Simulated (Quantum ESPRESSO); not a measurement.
# Neighbours in BaAl₄, shell by shell

BaAl₄, tetragonal, space group I4/mmm (No. 139), with a = 4.566 Å and c = 11.335 Å. Cell and atoms were relaxed with PBE in Quantum ESPRESSO.

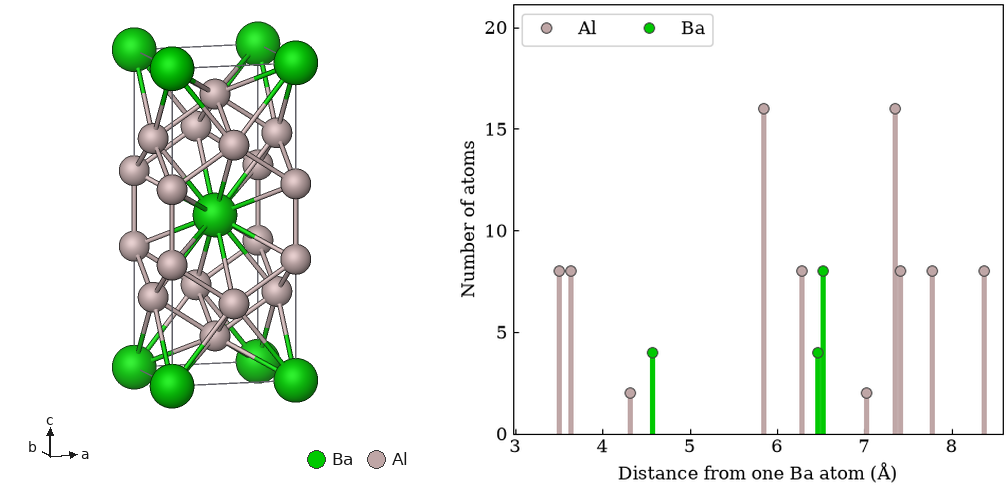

Counting outward from one Ba, the atoms come in shells: 8 Al at 3.50 Å, 8 Al at 3.64 Å, 2 Al at 4.32 Å and 4 Ba at 4.57 Å. A pair distribution function has its peaks at these distances, each broadened by the atoms' motion. The nearest other Ba atoms lie 4.57 Å away, 1.31 times as far as the first shell.

| distance (Å) | element | atoms |
| --- | --- | --- |
| 3.499 | Al | 8 |
| 3.639 | Al | 8 |
| 4.320 | Al | 2 |
| 4.566 | Ba | 4 |
| 5.839 | Al | 16 |
| 6.286 | Al | 8 |
| 6.457 | Ba | 4 |
| 6.523 | Ba | 8 |
| 7.015 | Al | 2 |
| 7.344 | Al | 16 |
| 7.412 | Al | 8 |
| 7.769 | Al | 8 |
| 8.370 | Al | 8 |

The run (Quantum ESPRESSO's pw.x, cell relaxation, PBE, BaAl4, 5 atoms, k-mesh 8×8×8, cutoff 612.3 eV) took 95 s on 8 MPI ranks of Arm Neoverse V2, shared host.

[This study's Quantum ESPRESSO runs used version 7.5.]
